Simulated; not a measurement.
Consider CaC2 (R-3m), space group R-3m.

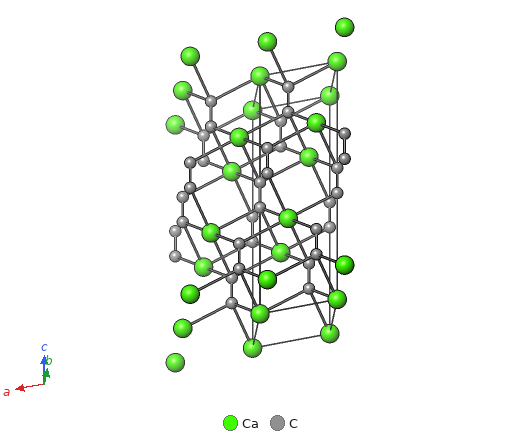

The structure (calcium green, carbon grey). Bonds to atoms that aren't drawn are left out. 2×2×1 conventional cells are drawn. Some periodic images of atoms are drawn too.

```cif
data_structure
_symmetry_space_group_name_H-M 'P 1'
_symmetry_Int_Tables_number 1
_cell_length_a 4.5165
_cell_length_b 4.5165
_cell_length_c 4.5165
_cell_angle_alpha 50.623
_cell_angle_beta 50.623
_cell_angle_gamma 50.623
_cell_volume 50.73
loop_
_atom_site_label
_atom_site_type_symbol
_atom_site_fract_x
_atom_site_fract_y
_atom_site_fract_z
_atom_site_occupancy
Ca1 Ca 0.00000 0.00000 0.00000 1
C2 C 0.55285 0.55285 0.55285 1
C3 C 0.44715 0.44715 0.44715 1
```

Level of theory: DFT r2SCAN, scalar-relativistic, plane waves, PAW. Settings: cutoff 500 eV, 6×6×6 k-mesh, fixed occupations.

Question: Predict the high-frequency dielectric tensor.

With one main axis (trigonal system), two principal values must be equal and the third, along that axis, is free. The principal values of the high-frequency dielectric tensor are 3.20, 3.20 and 4.29.

High-frequency dielectric tensor:

```
3.20 0.00 0.00
0.00 3.20 0.00
0.00 0.00 4.29
```

Run time: 55 s on 4 threads of Arm Neoverse V2, shared host (DFPT phonons, r2SCAN, CaC2, 3 atoms, k-mesh 6×6×6, cutoff 500 eV).

[Logs are printed without paths, hosts, clocks, repeated set-up lines and the standing remarks that a program may print on its own settings, such as how far it seeks lower states.]

[Hosts, paths, dates, database ids (printed as entryN), source tags and the programs' standing remarks are cut or masked in the printed files.]
